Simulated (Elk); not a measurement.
Given this structure:

```
Al
1.0
     2.82035    0.00000    0.00000
     0.00000    2.82035    0.00000
     0.00000    0.00000    4.16940
Al
2
Direct
  0.00000 0.00000 0.00000
  0.50000 0.50000 0.50000
```

Before looking at a picture, describe the arrangement of atoms.

The element is aluminium. The symmetry is that of I4/mmm (No. 139), on a body-centred tetragonal lattice. The cell holds two atoms. Al sits among twelve Al in a cuboctahedral arrangement at 2.82 to 2.88 Å. The bonds build a three-dimensional framework.

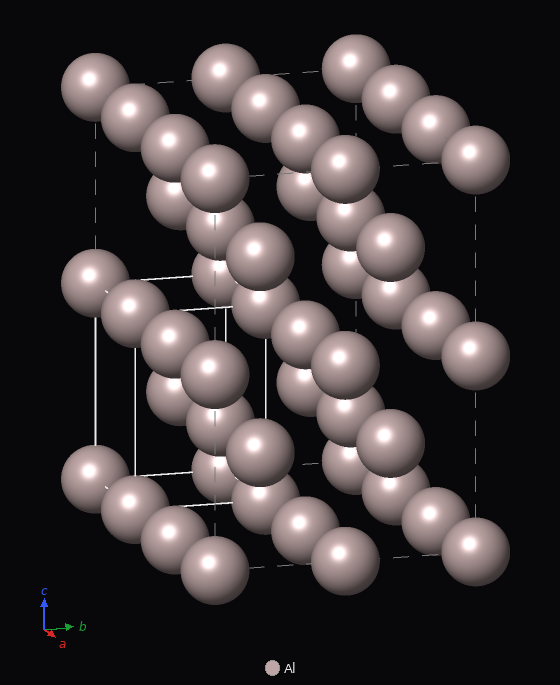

An orthographic spheres-only view of the structure, slightly off an axis. The conventional unit cell (solid box) is repeated to 3×2×2 cells. Colours: aluminium light grey.

Its origin is a structure as deposited in the Crystallography Open Database. The cell was then strained or its atoms displaced on purpose. Elk was used for an electronic-structure calculation on it.

Time and hardware: the Elk run behind this took 21 s (wall time) on one thread (processor not recorded).
